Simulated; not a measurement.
# ⁶⁷Zn MAS NMR of ZnP₂O₆ at two fields

ZnP₂O₆ in the monoclinic space group C2/c. The field gradients at the nuclei come from a PBEsol calculation by the program. ⁶⁷Zn has spin 5/2. Drawn is its central transition under fast spinning, to second order in the quadrupolar coupling, with 11 ppm of broadening; dotted lines mark the isotropic shift.

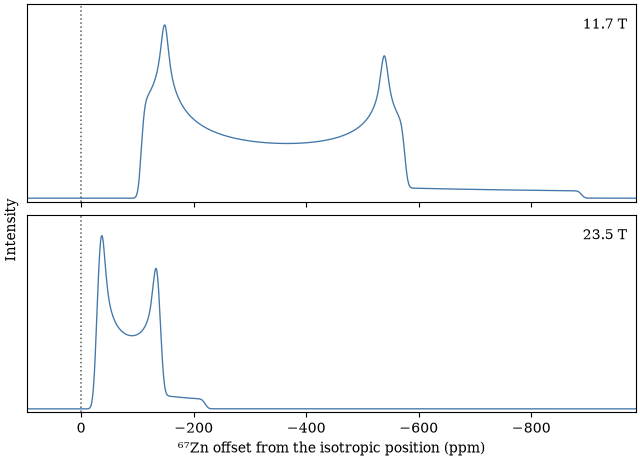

| site | neighbours | atoms in the computed cell | C_Q (MHz) | η |
| --- | --- | --- | --- | --- |
| Zn | six O at 2.00 to 2.20 Å | 2 | 7.60 | 0.08 |

One site gives one such line: its steps and horns come from crystallites in all orientations, not from several sites. The second-order effect pulls the line to the right of its isotropic position, the centre of gravity of Zn by 356.2 ppm at 11.7 T and by 88.3 ppm at 23.5 T. In ppm it falls with the square of the field, so the width shrinks by the same factor, 4.0.

Measured cost: 2.3 s on 8 threads of Arm Neoverse V2, shared host (SCF and fields at the nuclei, PBEsol, ZnP2O6, 18 atoms, k-mesh 3×3×4, cutoff 420 eV).
